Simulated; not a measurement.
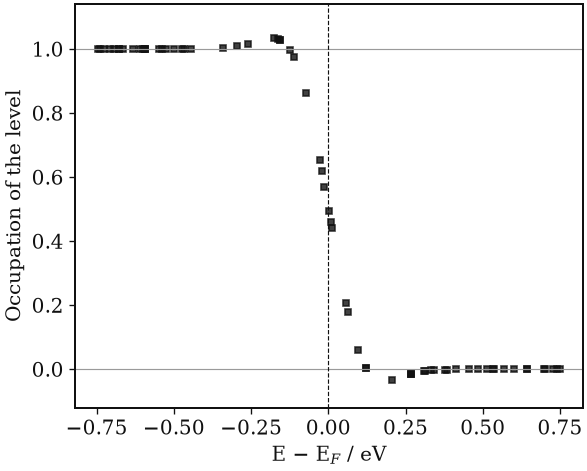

Occupations of the one-electron levels of the k mesh against their energy, from a run on Be₃Si, space group I4/mmm, 4 atoms in the cell, with the program.

> Name the smearing function and its width.

Methfessel-Paxton smearing with a width of 0.15 eV. The occupations overshoot on both sides, up to 1.035 below the Fermi level and down to −0.033 above it; for the first-order scheme these extremes (±0.035) lie 1.22 widths, here 0.18 eV, from the Fermi level.

The run behind this (4 atoms in its input) needed 3.7 s on one thread of AMD EPYC 7R43 (Zen 3). The host was shared, so the time is rough. The program was a development build.
